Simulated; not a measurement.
# Cd₂SeS: how the gap follows the volume

Cd₂SeS (space group P3m1, No. 156); a = 4.215 Å and c = 6.882 Å. The volume was set and the cell shape and atoms relaxed; bands by Quantum ESPRESSO with PBEsol. The gap is that between the band edges, searched over the whole zone.

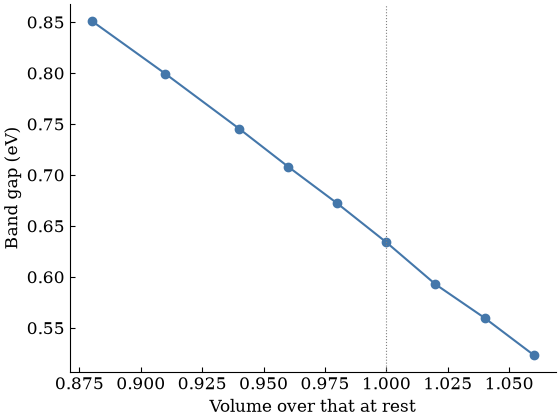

Around the cell at rest the gap narrows as the crystal expands: dE_g/d(ln V) is −2.0 eV, or 35 meV/GPa. The gap is direct, at Γ, at every volume shown. PBEsol as a rule gives gaps that are too small; their change with strain is more reliable. Spin–orbit coupling is left out. Whether Cd₂SeS takes this structure at room conditions isn't tested here.

Unless a measurement is named, the values are calculated.

Wall times in the study that this comes from, which may hold more runs than are used here (Quantum ESPRESSO's pw.x, PBEsol, Cd2SeS, 4 atoms, cutoff 40 Ry), all on 4 MPI ranks of Arm Neoverse V1, shared host:

| run | k-mesh | dense mesh | runs | wall time |
| --- | --- | --- | --- | --- |
| SCF | 6×6×4 | – | 1 | 14 s |
| cell relaxation | 9×9×4 | – | 10 | 64 s to 5.4 min each |
| SCF | 9×9×4 | – | 1 | 31 s |
| states at fixed density | 12×12×6 | 12×12×6 | 9 | 38 s to 2.1 min each |
| bands at fixed density | – | – | 18 | 29 to 56 s each |

Each time is that of one step. Some steps read the files of earlier runs, which need not all be listed here.

[This study's Quantum ESPRESSO runs used version 7.5.]
